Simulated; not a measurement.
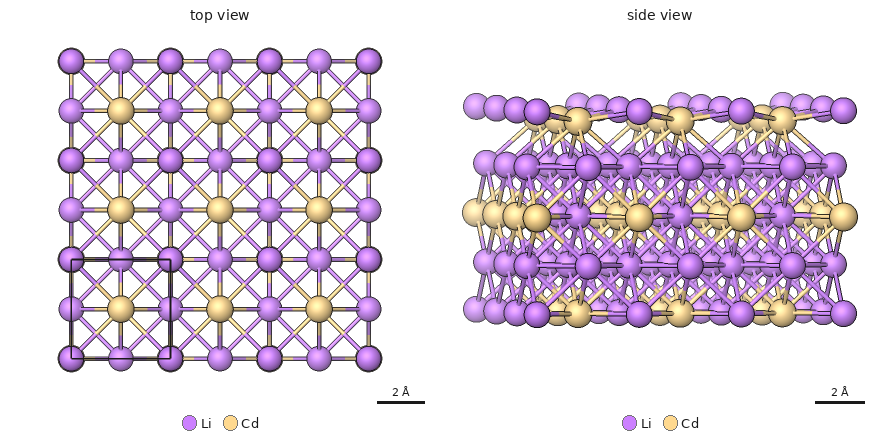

Li3Cd(001) (I4/mmm bulk, the cell from a database of computed structures, not from a measurement, 5 atomic planes (those closer than 0.6 Å count as one), 8 Å, LiCd-terminated, slab composition Li7Cd3), seen from above and from the side.

Level of theory: DFT PBE, scalar-relativistic, plane waves, PAW. Cutoff 420 eV, 14 × 14 k-points, Gaussian smearing 0.1 eV, dipole correction. The slab is a cut without reconstruction beyond its cell, at the source's lattice constants, with its lower half held fixed and the rest relaxed. No spin polarisation. The run couldn't confirm all of its levels under its output density. The run warns that the functional's potential is rough in the thin density of the vacuum, where the tip is; weak contrasts and barriers may feel it.

The STM signal is simulated in the Tersoff–Hamann approximation. Bias windows are sharp sums over the levels of the k mesh.

```
CELL_PARAMETERS angstrom
4.27792 0.00000 0.00000
0.00000 4.27792 0.00000
0.00000 0.00000 24.92276
ATOMIC_POSITIONS crystal
Li 0.00000 0.00000 0.34105
Cd 0.50000 0.50000 0.34105
Li 0.00000 0.50000 0.42053
Li 0.50000 0.00000 0.42053
Li 0.50000 0.50000 0.50211
Cd 0.00000 0.00000 0.50038
Li 0.50000 0.00000 0.58318
Li 0.00000 0.50000 0.58318
Li 0.00000 0.00000 0.67549
Cd 0.50000 0.50000 0.65806
```

The last single point, restarted from the relaxation's density, took 100 s on 1 thread of Arm Neoverse V2, on a shared host, peak memory 0.86 GiB.

Predict the constant-height image 3.0 Å above the topmost atom at −0.50 V.

Answer. The brightest spots lie over the Cd atoms 0.4 Å below the top plane; the darkest points are over the top Li atoms. The brightest point carries 1.1 times the current of the darkest. So weak a contrast (1.1 times) depends on the k-mesh and on the tip.

What does a constant-height image 3.5 Å above the topmost atom show at +1.50 V?

Answer. The brightest spots lie over the Cd atoms 0.4 Å below the top plane; the darkest points are over the top Li atoms. The brightest point carries 1.4 times the current of the darkest.

The computed images, with the atoms seen from above drawn over one corner (deeper ones smaller):

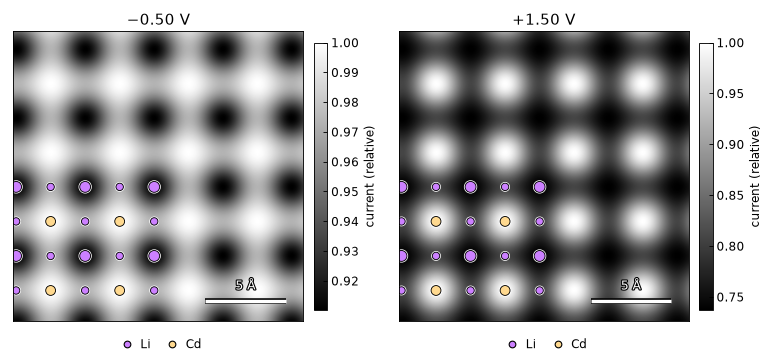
